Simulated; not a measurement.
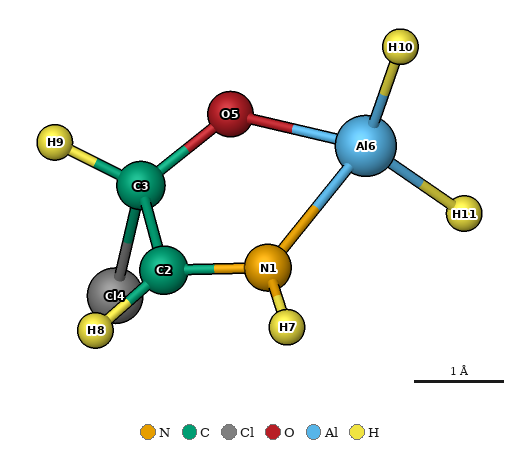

**Figure 1.** The structure as given in the input (ball-and-stick view, seen at a tilt; atoms are numbered from 1 in the order of the input). Sticks mark near contacts.

Run report: C2H5AlClNO, molecular dynamics (part 1 of 2)

- system: C2H5AlClNO
- method: RKS BLYP/6-31G*

The geometry comes from this level: PBE0-D4/def2-TZVP. Figures and captions count atoms from 1; the log counts them from 0 in places.

### Input file
```yaml
crystal:
  periodic: [false, false, false]
  atoms:
    - {symbol: N, position_ang: [1.052788, -0.117464, 0.558558]}
    - {symbol: C, position_ang: [-0.004627, -0.752923, 0.861274]}
    - {symbol: C, position_ang: [-1.230235, -0.357199, 0.092147]}
    - {symbol: Cl, position_ang: [-1.507146, -1.966722, -0.841871]}
    - {symbol: O, position_ang: [-1.020267, 0.686534, -0.680117]}
    - {symbol: Al, position_ang: [0.680838, 1.243972, -0.866419]}
    - {symbol: H, position_ang: [1.905141, -0.402189, 1.025278]}
    - {symbol: H, position_ang: [-0.044070, -1.554432, 1.596015]}
    - {symbol: H, position_ang: [-2.129557, -0.301758, 0.712604]}
    - {symbol: H, position_ang: [0.928667, 2.688548, -0.253016]}
    - {symbol: H, position_ang: [1.433668, 0.776632, -2.183852]}
basis:
  gaussian: {orbitals: "6-31G*"}
hamiltonian: {xc: {name: BLYP}}
md: {timestep: 0.5 fs, n_steps: 50, ensemble: nve, temperature: 500, initial_velocities: maxwell_boltzmann, seed: 317}
```

Launched with:
```bash
dft run in.yaml --threads 4 --pin off --events-out ev --progress --plain --max-ram 10444MiB
```

### The program's output
```
Functional definition: BLYP
  name "BLYP"
  cite "Becke, Phys. Rev. A 38, 3098 (1988) doi:10.1103/PhysRevA.38.3098"
  cite "Lee, Yang & Parr, Phys. Rev. B 37, 785 (1988) doi:10.1103/PhysRevB.37.785"
  parameter beta = 0.0042
  parameter a = 0.04918
  parameter b = 0.132
  parameter c = 0.2533
  parameter d = 0.349
  exchange = b88_x(beta = beta)
  correlation = lyp_c(a = a, b = b, c = c, d = d)
1296 factors; their error is unknown
mean field evaluation 1: about -24800.0316 eV, gradient 7.2e1 eV
mean field evaluation 2: about -24745.6539 eV, gradient 1.7e2 eV
mean field evaluation 4: about -24810.0796 eV, gradient 1.3e1 eV
mean field evaluation 8: about -24810.4465 eV, gradient 2.1e-1 eV
mean field evaluation 16: about -24810.3770 eV, gradient 3.0e-3 eV
mean field -24810.37698568 eV, -911.7645371460 hartree, gradient 1.7e-5 eV, S^2 0.000000; 0 other end points of the search recorded, 0 dependent functions left out
the calculation of the forces begins
reference -24810.37735872 eV, -911.7645508551 hartree; 31, 31 occupied and 77, 77 virtual orbitals, 1296 factors
md step     0: t =     0.00 fs  T =   500.0 K  F+E_penalty+E_count = -24810.37698568 eV  E_kin = 0.581670 eV  conserved = -24809.79531568 eV  (32 SCF iters)
these checks for a lower state are left out or cut short: starts, cluster_reference, orbital_swaps, neighbouring_geometries, increment
1296 factors; their error is unknown
mean field -24810.36514118 eV, -911.7641018690 hartree, gradient 1.5e-5 eV, S^2 0.000000; 0 other end points of the search recorded, 0 dependent functions left out
the calculation of the forces begins
reference -24810.36551426 eV, -911.7641155794 hartree; 31, 31 occupied and 77, 77 virtual orbitals, 1296 factors
md step     1: t =     0.50 fs  T =   489.8 K  F+E_penalty+E_count = -24810.36514118 eV  E_kin = 0.569801 eV  conserved = -24809.79534019 eV  (33 SCF iters)
[... from here on the SCF iterations and repeated set-up lines of each step are left out, up to the last step ...]
md step     2: t =     1.00 fs  T =   467.6 K  F+E_penalty+E_count = -24810.33916732 eV  E_kin = 0.543976 eV  conserved = -24809.79519097 eV  (34 SCF iters)
md step     3: t =     1.50 fs  T =   435.3 K  F+E_penalty+E_count = -24810.30132899 eV  E_kin = 0.506404 eV  conserved = -24809.79492488 eV  (33 SCF iters)
md step     4: t =     2.00 fs  T =   396.4 K  F+E_penalty+E_count = -24810.25579471 eV  E_kin = 0.461177 eV  conserved = -24809.79461740 eV  (34 SCF iters)
md step     5: t =     2.50 fs  T =   355.1 K  F+E_penalty+E_count = -24810.20745668 eV  E_kin = 0.413120 eV  conserved = -24809.79433650 eV  (34 SCF iters)
md step     6: t =     3.00 fs  T =   315.2 K  F+E_penalty+E_count = -24810.16084461 eV  E_kin = 0.366717 eV  conserved = -24809.79412772 eV  (34 SCF iters)
md step     7: t =     3.50 fs  T =   279.7 K  F+E_penalty+E_count = -24810.11935237 eV  E_kin = 0.325335 eV  conserved = -24809.79401756 eV  (33 SCF iters)
md step     8: t =     4.00 fs  T =   250.0 K  F+E_penalty+E_count = -24810.08479411 eV  E_kin = 0.290781 eV  conserved = -24809.79401285 eV  (33 SCF iters)
md step     9: t =     4.50 fs  T =   226.2 K  F+E_penalty+E_count = -24810.05728204 eV  E_kin = 0.263180 eV  conserved = -24809.79410241 eV  (33 SCF iters)
md step    10: t =     5.00 fs  T =   207.3 K  F+E_penalty+E_count = -24810.03542758 eV  E_kin = 0.241175 eV  conserved = -24809.79425294 eV  (33 SCF iters)
md step    11: t =     5.50 fs  T =   191.3 K  F+E_penalty+E_count = -24810.01690323 eV  E_kin = 0.222495 eV  conserved = -24809.79440859 eV  (33 SCF iters)
md step    12: t =     6.00 fs  T =   176.1 K  F+E_penalty+E_count = -24809.99934878 eV  E_kin = 0.204848 eV  conserved = -24809.79450032 eV  (34 SCF iters)
md step    13: t =     6.50 fs  T =   160.7 K  F+E_penalty+E_count = -24809.98145510 eV  E_kin = 0.186986 eV  conserved = -24809.79446954 eV  (34 SCF iters)
md step    14: t =     7.00 fs  T =   145.7 K  F+E_penalty+E_count = -24809.96384777 eV  E_kin = 0.169547 eV  conserved = -24809.79430051 eV  (35 SCF iters)
md step    15: t =     7.50 fs  T =   133.4 K  F+E_penalty+E_count = -24809.94927209 eV  E_kin = 0.155226 eV  conserved = -24809.79404619 eV  (36 SCF iters)
md step    16: t =     8.00 fs  T =   127.2 K  F+E_penalty+E_count = -24809.94173828 eV  E_kin = 0.147922 eV  conserved = -24809.79381637 eV  (36 SCF iters)
md step    17: t =     8.50 fs  T =   129.9 K  F+E_penalty+E_count = -24809.94482448 eV  E_kin = 0.151099 eV  conserved = -24809.79372519 eV  (34 SCF iters)
md step    18: t =     9.00 fs  T =   142.8 K  F+E_penalty+E_count = -24809.95993928 eV  E_kin = 0.166114 eV  conserved = -24809.79382565 eV  (31 SCF iters)
md step    19: t =     9.50 fs  T =   164.6 K  F+E_penalty+E_count = -24809.98551565 eV  E_kin = 0.191436 eV  conserved = -24809.79407954 eV  (35 SCF iters)
md step    20: t =    10.00 fs  T =   191.9 K  F+E_penalty+E_count = -24810.01758829 eV  E_kin = 0.223206 eV  conserved = -24809.79438255 eV  (34 SCF iters)
md step    21: t =    10.50 fs  T =   220.7 K  F+E_penalty+E_count = -24810.05137668 eV  E_kin = 0.256752 eV  conserved = -24809.79462470 eV  (34 SCF iters)
md step    22: t =    11.00 fs  T =   247.8 K  F+E_penalty+E_count = -24810.08298190 eV  E_kin = 0.288241 eV  conserved = -24809.79474089 eV  (36 SCF iters)
md step    23: t =    11.50 fs  T =   271.4 K  F+E_penalty+E_count = -24810.11042466 eV  E_kin = 0.315697 eV  conserved = -24809.79472723 eV  (36 SCF iters)
md step    24: t =    12.00 fs  T =   291.5 K  F+E_penalty+E_count = -24810.13375890 eV  E_kin = 0.339135 eV  conserved = -24809.79462395 eV  (36 SCF iters)
md step    25: t =    12.50 fs  T =   309.4 K  F+E_penalty+E_count = -24810.15448145 eV  E_kin = 0.359993 eV  conserved = -24809.79448874 eV  (34 SCF iters)
md step    26: t =    13.00 fs  T =   326.9 K  F+E_penalty+E_count = -24810.17464496 eV  E_kin = 0.380272 eV  conserved = -24809.79437318 eV  (34 SCF iters)
md step    27: t =    13.50 fs  T =   345.3 K  F+E_penalty+E_count = -24810.19602639 eV  E_kin = 0.401712 eV  conserved = -24809.79431431 eV  (34 SCF iters)
md step    28: t =    14.00 fs  T =   365.5 K  F+E_penalty+E_count = -24810.21952871 eV  E_kin = 0.425199 eV  conserved = -24809.79433014 eV  (35 SCF iters)
md step    29: t =    14.50 fs  T =   387.2 K  F+E_penalty+E_count = -24810.24488575 eV  E_kin = 0.450467 eV  conserved = -24809.79441879 eV  (34 SCF iters)
md step    30: t =    15.00 fs  T =   409.3 K  F+E_penalty+E_count = -24810.27068702 eV  E_kin = 0.476128 eV  conserved = -24809.79455917 eV  (34 SCF iters)
md step    31: t =    15.50 fs  T =   429.8 K  F+E_penalty+E_count = -24810.29471622 eV  E_kin = 0.500003 eV  conserved = -24809.79471352 eV  (34 SCF iters)
md step    32: t =    16.00 fs  T =   446.7 K  F+E_penalty+E_count = -24810.31454729 eV  E_kin = 0.519708 eV  conserved = -24809.79483906 eV  (33 SCF iters)
md step    33: t =    16.50 fs  T =   458.4 K  F+E_penalty+E_count = -24810.32822174 eV  E_kin = 0.533319 eV  conserved = -24809.79490268 eV  (34 SCF iters)
md step    34: t =    17.00 fs  T =   464.0 K  F+E_penalty+E_count = -24810.33474444 eV  E_kin = 0.539844 eV  conserved = -24809.79490001 eV  (33 SCF iters)
md step    35: t =    17.50 fs  T =   463.6 K  F+E_penalty+E_count = -24810.33414961 eV  E_kin = 0.539294 eV  conserved = -24809.79485515 eV  (33 SCF iters)
md step    36: t =    18.00 fs  T =   457.6 K  F+E_penalty+E_count = -24810.32714800 eV  E_kin = 0.532350 eV  conserved = -24809.79479756 eV  (34 SCF iters)
md step    37: t =    18.50 fs  T =   446.9 K  F+E_penalty+E_count = -24810.31468081 eV  E_kin = 0.519943 eV  conserved = -24809.79473750 eV  (33 SCF iters)
md step    38: t =    19.00 fs  T =   432.4 K  F+E_penalty+E_count = -24810.29774499 eV  E_kin = 0.503080 eV  conserved = -24809.79466462 eV  (34 SCF iters)
md step    39: t =    19.50 fs  T =   415.1 K  F+E_penalty+E_count = -24810.27751376 eV  E_kin = 0.482942 eV  conserved = -24809.79457201 eV  (34 SCF iters)
md step    40: t =    20.00 fs  T =   396.2 K  F+E_penalty+E_count = -24810.25541458 eV  E_kin = 0.460940 eV  conserved = -24809.79447462 eV  (33 SCF iters)
md step    41: t =    20.50 fs  T =   376.9 K  F+E_penalty+E_count = -24810.23291036 eV  E_kin = 0.438512 eV  conserved = -24809.79439872 eV  (34 SCF iters)
md step    42: t =    21.00 fs  T =   358.3 K  F+E_penalty+E_count = -24810.21114083 eV  E_kin = 0.416787 eV  conserved = -24809.79435365 eV  (33 SCF iters)
md step    43: t =    21.50 fs  T =   340.8 K  F+E_penalty+E_count = -24810.19079001 eV  E_kin = 0.396465 eV  conserved = -24809.79432473 eV  (35 SCF iters)
md step    44: t =    22.00 fs  T =   324.9 K  F+E_penalty+E_count = -24810.17228237 eV  E_kin = 0.377990 eV  conserved = -24809.79429194 eV  (35 SCF iters)
md step    45: t =    22.50 fs  T =   311.0 K  F+E_penalty+E_count = -24810.15606211 eV  E_kin = 0.361811 eV  conserved = -24809.79425084 eV  (34 SCF iters)
md step    46: t =    23.00 fs  T =   299.5 K  F+E_penalty+E_count = -24810.14266598 eV  E_kin = 0.348451 eV  conserved = -24809.79421484 eV  (34 SCF iters)
md step    47: t =    23.50 fs  T =   290.8 K  F+E_penalty+E_count = -24810.13253658 eV  E_kin = 0.338333 eV  conserved = -24809.79420334 eV  (34 SCF iters)
md step    48: t =    24.00 fs  T =   285.0 K  F+E_penalty+E_count = -24810.12574603 eV  E_kin = 0.331518 eV  conserved = -24809.79422761 eV  (34 SCF iters)
md step    49: t =    24.50 fs  T =   281.6 K  F+E_penalty+E_count = -24810.12184824 eV  E_kin = 0.327568 eV  conserved = -24809.79428020 eV  (35 SCF iters)
these checks for a lower state are left out or cut short: starts, cluster_reference, orbital_swaps, neighbouring_geometries, increment
1296 factors; their error is unknown
mean field evaluation 416: about -24810.1200 eV, gradient 1.8e-5 eV
mean field -24810.11999580 eV, -911.7550929423 hartree, gradient 1.8e-5 eV, S^2 0.000000; 0 other end points of the search recorded, 0 dependent functions left out
the calculation of the forces begins
reference -24810.12037383 eV, -911.7551068345 hartree; 31, 31 occupied and 77, 77 virtual orbitals, 1296 factors
1296 factors; their error is unknown
mean field -24810.11999580 eV, -911.7550929423 hartree, gradient 3.9e-5 eV, S^2 0.000000; 1 other end points of the search recorded, 0 dependent functions left out
the calculation of the forces begins
reference -24810.12037383 eV, -911.7551068345 hartree; 31, 31 occupied and 77, 77 virtual orbitals, 1296 factors
md step    50: t =    25.00 fs  T =   279.9 K  F+E_penalty+E_count = -24810.11999580 eV  E_kin = 0.325658 eV  conserved = -24809.79433797 eV  (33 SCF iters)
```

Time and hardware: the run behind this (11 atoms in its input) took 72 s (wall time) on 4 threads of Arm Neoverse V1. The host was shared, and the program was a development build.
